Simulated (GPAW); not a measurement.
# Electron bands of SrMg₂Sb₂

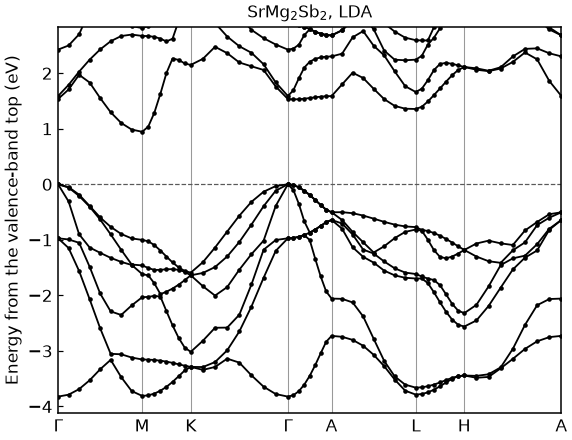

SrMg₂Sb₂ (space group P3̄m1, No. 164), with a = 4.700 Å and c = 7.830 Å. These bands were taken from an LDA calculation by GPAW (a plane-wave cutoff of 450 eV). Dots are the computed points. Zero is the top of the valence band.

On the lines shown, the highest filled state is at Γ, the lowest empty one at M. The gap between them is 0.94 eV and indirect; the smallest vertical gap is 1.53 eV, at Γ. The top valence bands (6 of them) reach down to −3.8 eV. Gaps from LDA tend to fall short of measured ones, often by a third or more. The run leaves out spin–orbit coupling, which for Sb splits and shifts bands noticeably.

Wall times in the study that this comes from, which may hold more runs than are used here (GPAW, LDA, SrMg2Sb2, 5 atoms, cutoff 450 eV), all on 4 MPI ranks of Arm Neoverse V1, shared host:

| run | k-mesh | wall time |
| --- | --- | --- |
| SCF | 6×6×4 | 58 s |
| bands | – | 1.9 min |

Each time is that of one step. Some steps read the files of earlier runs, which need not all be listed here.
